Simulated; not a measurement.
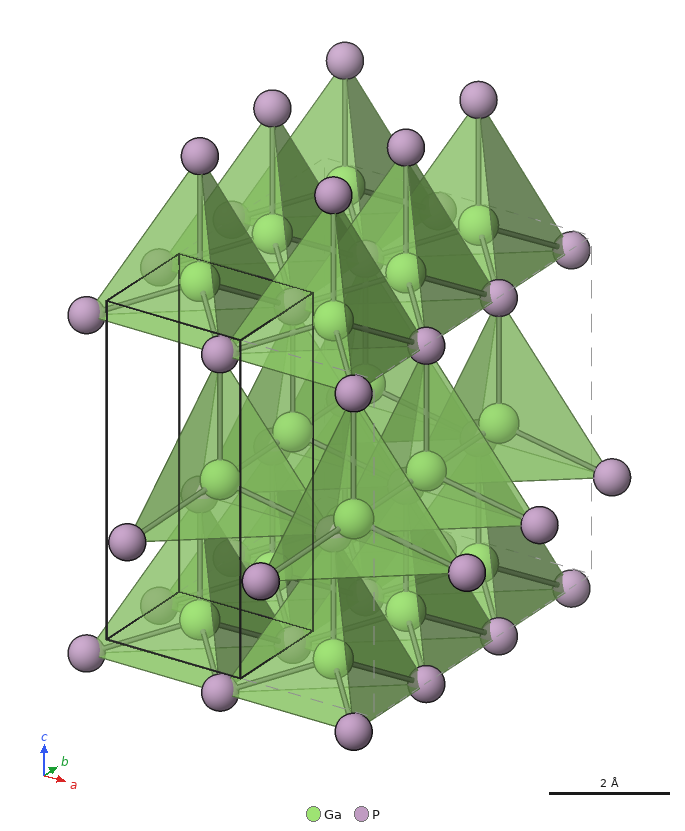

View slightly off an axis, drawn as a polyhedral model. The structure is repeated 2×3×1 times; solid lines mark one conventional unit cell. Some atoms of the next cells are drawn as well.

GaP, space group P6_3mc (No. 186), a = 3.50 Å, b = 3.50 Å, c = 5.84 Å, α = 90.00°, β = 90.00°, γ = 120.00°.

Results below were computed with an electronic-structure code, DFT LDA, scalar-relativistic, plane waves, PAW; the settings were plane waves up to 420 eV, 12×12×6 k-mesh, no spin polarisation.

Predict the gap.

Answer. A semiconductor at this level, with a gap of 0.84 eV on the k-mesh (the true edges may lie between mesh points, so the gap can be somewhat smaller).

Provenance: a structure listed in the Materials Project. It was relaxed with DFT LDA, scalar-relativistic, plane waves, PAW under a constraint or pressure on the cell, so some stress remains.

At this level of theory the cell isn't at rest (compressed, at 35 GPa), so its distances can differ from those at equilibrium, the more so the softer the solid.

Time and hardware: the LDA cell relaxation behind this (4 atoms in its input) took 69 s of wall time on one thread of Intel Xeon Platinum 8488C (Sapphire Rapids), with a peak memory of 0.45 GiB. The host was shared, so the time is rough. The program was a development build.
